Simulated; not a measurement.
# The interstitial O_i (void) in Si3N4 (P6_3/m) at charge −1, part 2 of 2

Aim: the structure, spin and electronic states of O_i (void) in Si3N4 (P6_3/m) with charge −1. The model is a cell of 126 host atoms with 1 O put in.

Plane-wave PAW DFT, PBEsol; relaxation and single points of a defect supercell at fixed charge in a uniform background.

So far: Starting point; Geometry, PBEsol.

## 2. Geometry, PBEsol (continued)

Level of this step: plane-wave PAW DFT, PBEsol; relaxation of all atoms of a defect supercell at fixed charge in a uniform background; PAW set soft_1.

The steps of the relaxation:

| step | energy less that of the first step (eV) | largest force component (eV/Å) |
| --- | --- | --- |
| 1 | 0.0000 | 4.0868 |
| 2 | -3.5742 | 2.4103 |
| 3 | -5.3564 | 0.5211 |
| 4 | -5.5149 | 0.8933 |
| 5 | -5.7527 | 1.4681 |
| 6 | -6.0593 | 1.7285 |
| 7 | -6.2990 | 1.6799 |
| 8 | -6.3774 | 0.5862 |
| 9 | -6.4071 | 0.2934 |
| 10 | -6.4113 | 0.2373 |
| 11 | -6.4242 | 0.0496 |
| 12 | -6.4248 | 0.0213 |
| 13 | -6.4248 | 0.0056 |

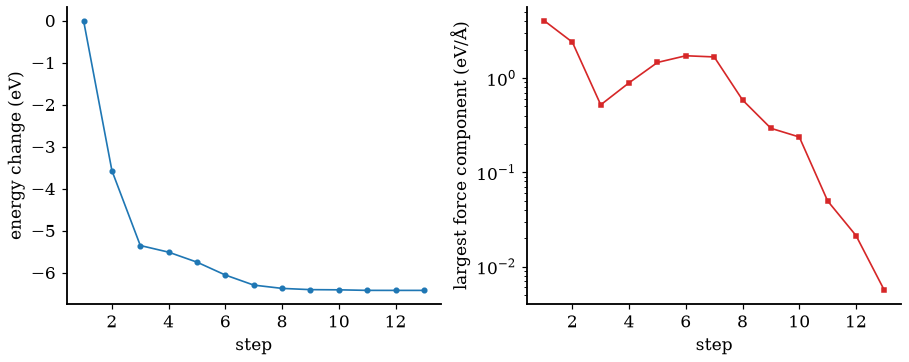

Energy and largest force along the relaxation.

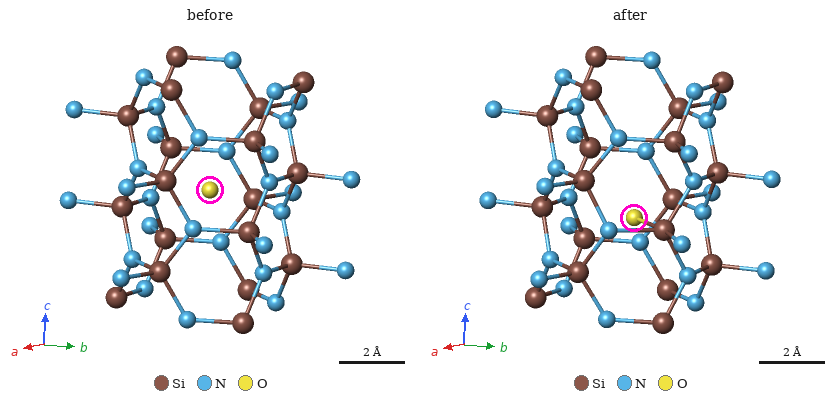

Before and after: the atoms that start within 5 Å of the centre. O127, which moves most, is ringed if it is among them.

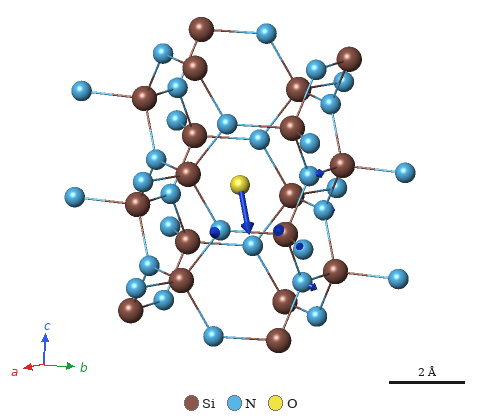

Displacements in the relaxation from the typed sites near the centre, exaggerated, the mean shift taken out; the longest in the cell stands for 0.97 Å.

The atoms that moved most (Å, from the sites as typed, ahead of the random displacement, the mean shift of all atoms taken out):

```csv
atom,dx,dy,dz,length
O127,0.057,0.650,-0.722,0.974
Si52,0.005,-0.317,0.006,0.317
N76,0.207,0.199,0.006,0.288
N121,-0.118,0.118,0.063,0.179
N79,-0.118,0.119,-0.051,0.175
N62,-0.011,-0.130,0.006,0.131
Si56,-0.046,-0.086,0.006,0.098
Si44,0.041,-0.084,0.006,0.094
```

The largest force component ends at 0.0056 eV/Å, within the tolerance of 0.02 eV/Å. The energy fell by 6.42 eV, counted from the randomly displaced start.

Neighbours of O127 at the end:

```
 atom  distance (Å)
 Si52         1.738
  N76         2.160
  N79         2.541
 N121         2.541
  N84         2.552
 Si46         2.780
 Si88         2.781
  N70         2.924
 N112         2.925
 Si43         2.956
 Si60         2.957
Si102         2.957
```

Among the atoms that came to bonding distance: Si52–O127 1.74 Å (from 2.79).

## 3. Single point

Defect states can disperse in a cell of this size, so the energy is taken again at a 2×2×2 shifted mesh, on the relaxed structure. This run also reports how far each state near the gap is spread, and the spin density at the nuclei.

The sampling is now a 2×2×2 shifted mesh.

Input file qm1_M1.point/input.yaml:

```yaml
crystal:
  checkpoint: "../qm1_M1.relax.run"
  host: checkpoint
total_charge: -1
basis:
  ecutwfc: 420
  xc_grid: 2
hamiltonian:
  xc: pbesol
  pseudopotentials: { kind: paw, paw: { folder: soft_1 }, xc_functional: pbe }
kpoints:
  mp_grid: { grid: [2, 2, 2], shift: [0.5, 0.5, 0.5] }
magnetization:
  spin_polarized: true
  initial_magnetization: 1
  spin_locking: { lock_magnetization: hard }
scf:
  occupations: { method: fermi_dirac, width: 0.01 }
  max_iter: 100
output:
  forces: true
  eigenvalues: true
  charged_corrections:
    epsilon: [4.29, 4.29, 4.37]
    static_epsilon: [8.29, 8.29, 8.25]
    defect_position: [0.0, 1.0, 0.666667]
  eigenstates: { localisation: true }
  populations: true
  efg: {}
checkpoint:
  read: "../qm1_M1.relax.run"
  write: "../qm1_M1.point.run"
  compress: false
  write_wavefunctions: false
  write_every: 100000
```

Started as:

```bash
dft run input.yaml --threads 4 --pin off --max-ram 15073MiB --backend cpu --events-out ev --progress --plain --runs-dir out
```

Numbers of over 12 decimals in the logs are rounded to 6 here.

The log of the run:

```text
[...]
crystal.checkpoint: the structure is that of <dir>, a `relax` run, at its step 13: its result, under pbesol at a charge of -1 e; 127 atoms read, 0 with a starting moment; crystal.structure_sha256 for this input is
[...]
Crystal: 127 atoms, lattice volume = 1318.628 Å³
Basis set: ecut = 420 eV, 25805 PW (Γ), exchange–correlation on 180×180×120 points (8 copies of the dense FFT grid, shifted against one another)
Bands: 419, of which v1, the nominal top of the filled ones, is band 292 counted from 1 (291 counted from 0)
Symmetry: 1 space group operations
[...]
k-points: 4 of 8 (time reversal used)
[...]
Stability of the state it starts from, as read at its close in the collinear treatment: not read negative (Ritz values of 1 − χ₀K, real part plus size of imaginary part, from 0.99 to 1.1, by its mixing steps under no symmetry); [...]
Starting moments: Σ|m| = 1 μB on 127 of 127 sites; this step starts from the density that it was given
[...]
iter 1 solved again at ethr=1.35e-7 eV; its pass at ethr=3.10e-3 eV (dr2=7.87e-4 eV) is discarded
[...]
SCF iter   4: F=-61511.586401 eV  HF=-61511.586401 eV  |F-HF|=1.26e-8  |Δ(HF+E_count)|=   6.07e-8  Δρ=6.53e-7 (↑6.53e-7 ↓6.51e-7)  dr2=2.71e-8  dr2_m=4.07e-10  M=1.000 μB ∫|m|=1.107 μB  ethr=1.72e-11  ⟨swp⟩=10.1  Hψ=11466  notcnv=0
SCF 1 converged in 4 iterations: F = -61511.586401 eV  dr2 = 2.71e-8
[...]
SCF converged after 4 iterations
Magnetization: 1.0000 μB (292.0000 up, 291.0000 down)
Absolute magnetization: 1.1081 μB (∫|ρ↑−ρ↓|, with the PAW one-centre terms)
[...]
Per-site moments (μB) at R_I (Å): [(-6.359441273807134e-5, 0.714606), (-4.60803967719616e-6, 0.713400), (1.9707904465697582e-5, 0.715451), [... 124 left out ...]
Free energy (F): -61511.586401 eV
[...]
Internal energy: -61511.586401 eV  (E = F + TS)
E sigma→0 (E₀):  -61511.586401 eV
Fermi energy:    9.169468 (↑ 10.569423, ↓ 9.169450) eV
[...]
--- Forces (eV/Å), atoms counted from 1 ---
  atom   1  Si     0.00243317    -0.00145255    -0.00039761
  atom   2  Si     0.00114088    -0.00090338     0.00026027
  [... 40 atoms left out ...]
  atom  43  Si     0.00115802     0.00129462    -0.00006999
  [... 8 atoms left out ...]
  atom  52  Si     0.00273547    -0.00033087    -0.00045333
  [... 4 atoms left out ...]
  atom  57  Si    -0.00602964     0.00218747    -0.00071877
  [... 11 atoms left out ...]
  atom  69  N     -0.00250757     0.00145481     0.00043098
  [... 6 atoms left out ...]
  atom  76  N     -0.00567743    -0.00208373    -0.00014886
  [... 7 atoms left out ...]
  atom  84  N     -0.00217213    -0.00208188     0.00086473
  [... 27 atoms left out ...]
  atom 112  N     -0.00095463    -0.00053754    -0.00080020
  [... 4 atoms left out ...]
  atom 117  N      0.00141093     0.00179121     0.00066004
  [... 3 atoms left out ...]
  atom 121  N      0.00548295    -0.00134293    -0.00125402
  [... 5 atoms left out ...]
  atom 127  O      0.00474464     0.00215615     0.00013997
  max |Σ_I F_I| component: 2.20e-5 eV/Å
--- PAW observables at the nuclei: V_zz in 10²¹ V/m², potentials from the cell's mean, atoms counted from 1 ---
  [... 84 lines on atoms farther from the defect left out ...]
  atom  43  Si V_zz =    -0.521717   η = 0.6389   by run symmetry: allowed
            electrostatic potential = -1359.639673 V   contact ρ = 12820.657244 e/Å³   contact ρ_s (e/Å³): all electrons -0.000356, valence -0.000257
  [... 16 lines on atoms farther from the defect left out ...]
  atom  52  Si V_zz =    -1.481861   η = 0.5454   by run symmetry: allowed
[...]
atom  57  Si V_zz =    +0.536967   η = 0.3031   by run symmetry: allowed
[...]
atom  69  N  V_zz =    -5.239500   η = 0.0457   by run symmetry: allowed
[...]
atom  76  N  V_zz =    -1.736755   η = 0.6042   by run symmetry: allowed
[...]
atom  84  N  V_zz =    -4.628434   η = 0.0764   by run symmetry: allowed
[...]
atom 112  N  V_zz =    -5.190953   η = 0.0432   by run symmetry: allowed
[...]
atom 117  N  V_zz =    -5.027649   η = 0.0514   by run symmetry: allowed
[...]
atom 121  N  V_zz =    -5.019211   η = 0.1552   by run symmetry: allowed
[...]
atom 127  O  V_zz =   +14.934578   η = 0.5547   by run symmetry: allowed
[...]
F Makov-Payne    = n/a  (the rows are of the electrons' constant alone; dft place-levels tells what screens the charge)
[...]
--- Band table (eV; the first three rows and the last of 8) ---
[...]
[... further k-points left out ...]
--- Löwdin populations: 127 sites ---
  site symbol       q [e]    m [muB]
     0     Si      2.6480    -0.0002
     1     Si      2.6484    -0.0000
  [... 40 atoms left out ...]
    42     Si      2.6430     0.0000
  [... 8 atoms left out ...]
    51     Si      2.6493    -0.0182
  [... 4 atoms left out ...]
    56     Si      2.6454    -0.0026
  [... 11 atoms left out ...]
    68      N      5.8954    -0.0003
  [... 6 atoms left out ...]
    75      N      5.7900     0.2548
  [... 7 atoms left out ...]
    83      N      5.8674     0.0633
  [... 27 atoms left out ...]
   111      N      5.8949     0.0007
  [... 4 atoms left out ...]
   116      N      5.8989     0.0002
  [... 3 atoms left out ...]
   120      N      5.8949     0.0011
  [... 5 atoms left out ...]
   126      O      6.6316     0.6834
  spilling = 0.014127 (of n_electrons = 583.000000)
```

Wall time 8.2 min (4 threads of Arm Neoverse V1, shared host); peak memory 9.9 GiB; 32 min of CPU time.

Under PBEsol at a 2×2×2 shifted mesh the largest force component on this structure is 0.01 eV/Å.

States next to the filling edge at the first k-point, on the run's own zero (eigenstates.tsv). The participation number counts the atoms that a state is spread over, of 127; bands count from 0.

```
spin  band  energy (eV)  occupation  participation  largest share on  share
down   285        7.734        1.00           40.4              N106   0.07
down   286        7.832        1.00           53.6              O127   0.05
down   287        7.862        1.00           48.1               N61   0.05
down   288        7.946        1.00           30.9              O127   0.08
down   289        8.116        1.00            7.2               N62   0.32
down   290        8.499        1.00            2.7              O127   0.58
down   291        9.839        0.00            2.5              O127   0.58
down   292       12.700        0.00          108.2              Si57   0.02
down   293       12.730        0.00          107.8              Si11   0.02
down   294       12.744        0.00          110.6              Si12   0.02
down   295       12.987        0.00           90.7              Si48   0.02
  up   286        7.793        1.00           41.2               N21   0.06
  up   287        7.853        1.00           50.0               N66   0.05
  up   288        7.904        1.00           40.3              N121   0.06
  up   289        8.109        1.00            7.0               N62   0.32
  up   290        8.206        1.00            4.2              O127   0.44
  up   291        8.444        1.00            3.8              O127   0.41
  up   292       12.697        0.00          108.1              Si57   0.02
  up   293       12.728        0.00          107.6              Si95   0.02
  up   294       12.742        0.00          110.4              Si12   0.02
  up   295       12.986        0.00           90.8              Si48   0.02
  up   296       13.015        0.00           88.7              Si47   0.03
```

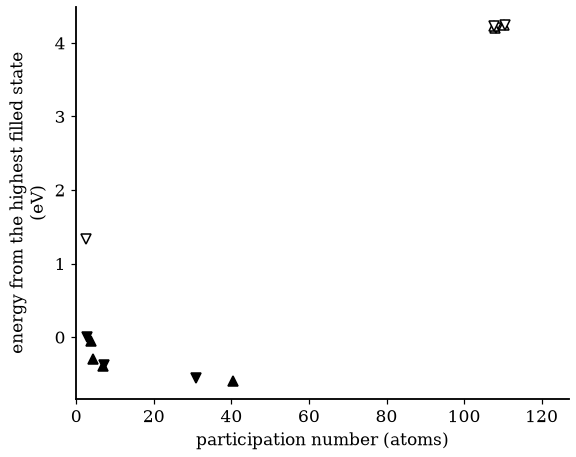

States next to the filling edge at the first k-point: energy against spread. Filled marks are occupied, open marks empty; triangles up and down are the spins.

Under PBEsol at the first k-point of a 2×2×2 shifted mesh, the highest filled state is spin down, spread over 3 of 127 atoms, and the lowest empty one, 1.34 eV above it, is spin down, spread over 3 of 127 atoms.

Valence electrons by atom (Löwdin), nearest atoms first, with the excess over far atoms of the same element, which can also hold differences between inequivalent host sites (the log counts sites from 0):

| atom | distance from the centre (Å) | electrons | excess |
| --- | --- | --- | --- |
| O127 | 0.98 | 6.632 | - |
| Si52 | 2.49 | 2.649 | 0.000 |
| N117 | 2.52 | 5.899 | -0.007 |
| N69 | 2.56 | 5.895 | -0.011 |
| N112 | 2.56 | 5.895 | -0.011 |
| N84 | 2.57 | 5.867 | -0.039 |
| N121 | 2.69 | 5.895 | -0.011 |
| Si57 | 2.76 | 2.645 | -0.004 |

The largest moments in the atoms' spheres: O127 0.54, N76 0.18, N84 0.05, N74 0.01, N116 0.01, Si52 0.00 μB.

Isotropic hyperfine couplings from the contact spin densities (Fermi contact term with core polarisation, no dipolar part), the largest:

```
atom  isotope  distance from the centre (Å)  contact spin density (e/Å³)  A (MHz)
Si52     29Si                          2.49                       -0.193     25.4
O127      17O                          0.98                        0.266    -23.9
 N76      14N                          2.79                        0.142      6.8
 N84      14N                          2.57                       0.0860      4.1
Si88     29Si                          2.82                      -0.0209      2.7
Si46     29Si                          3.50                      -0.0208      2.7
N121      14N                          2.69                      -0.0257     -1.2
 N79      14N                          3.41                      -0.0257     -1.2
 N74      14N                          5.67                       0.0222      1.1
N116      14N                          5.29                       0.0222      1.1
```

From the caveats of place-levels on the PBEsol run of this state at a 2×2×2 shifted mesh, each cut to its opening words:

- charge −1 (1 μB): flagged: stability check not made

## 4. Outcome

| Item | Value |
| --- | --- |
| charge | −1 |
| total moment | 1.00 μB, locked in the input |
| energy gained in the first finished relaxation of this state as set up | 6.42 eV, from the start as set up |
| largest displacement from the places given at the start | 0.97 Å |
| neighbours of O127 | Si 1.74, N 2.16, N 2.54, N 2.54, N 2.55, Si 2.78, Si 2.78 Å |
| highest filled state at the first k-point | spin down, spread over 3 of 127 atoms |
| lowest empty state at the first k-point | 1.34 eV above it, spin down, spread over 3 of 127 atoms |
| largest moment in an atom's sphere | 0.54 μB on O127 |
| largest contact hyperfine coupling | 25 MHz (29Si, Si52) |

In words: At charge −1 the cell relaxes by 6.42 eV from its start (a figure that depends in part on that start) in its first finished relaxation; after the last one (PBEsol) atoms stand up to 0.97 Å from the places given at the start; at the first k-point the highest filled state is spread over 3 of 127 atoms and the lowest empty one lies 1.34 eV above it. place-levels (PBEsol) holds charge −1 at 1 μB, and puts (0/−1) at 1.71 eV (no change of the lowest state) and (−1/−2) at 1.37 eV (no change of the lowest state) above the valence top, with a gap of 4.19 eV. The energy fell by 6.425 eV from the randomly displaced start; against the sites as typed, O127 ends farthest off, by 0.97 Å, once the mean shift is taken out. O127 ends 0.98 Å from where it was put, so the defect's name tells the start alone. Against a neutral run at the same places, place-levels reads the difference in charge as narrow (1.47 Å where it is widest against the cell, wide from 1.98 Å); the carrier so read can be that of either run. Keep in mind: the images are only 8.7 Å apart; PBEsol makes the gap too small and tends to spread out bound carriers.

[Logs are printed without paths, hosts, clocks, repeated set-up lines and the standing remarks that a program may print on its own settings, such as how far it seeks lower states.]

[Hosts, paths, dates, database ids (printed as entryN), source tags and the programs' standing remarks are cut or masked in the printed files.]

[A defect's name tells the site on which it was built; relaxed atoms can leave that site.]

[For some hosts the program warned that the k-mesh of the response run may be too coarse for force constants and the static dielectric constant; such warnings are not shown here.]
